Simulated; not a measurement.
# The crystal structure of LaBr₂

LaBr₂ in the hexagonal space group P6₃/mmc, a = 4.067 Å and c = 14.279 Å. The picture shows the structure after relaxing cell and atoms with PBEsol.

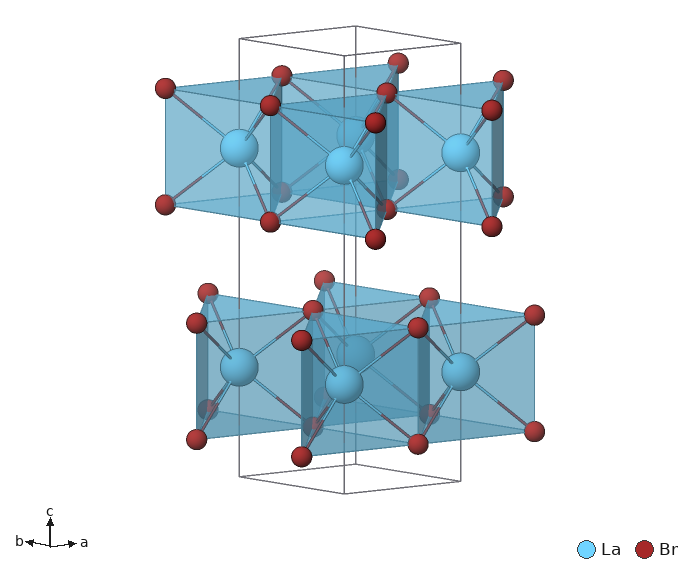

The La atoms sit inside the shaded polyhedra. Thin lines mark the conventional cell. Atoms beyond the cell are drawn where they complete the neighbours of those inside.

Each La has six Br neighbours, 3.02 Å away, at the corners of a trigonal prism. The LaBr₆ trigonal prisms share edges with one another. Each Br is bound to three La. The bonds drawn link the atoms into layers; none run from one layer to the next.

With 2 formula units in a cell of 204.5 Å³ the density is 4.85 g/cm³. The structure is taken as given: this run doesn't tell whether it is the form that the compound takes at room conditions.

Run time: 33 s on 4 threads of Arm Neoverse V2, shared host (cell relaxation, PBEsol, spin-polarised, LaBr2, 6 atoms, k-mesh 8×8×2, cutoff 420 eV).
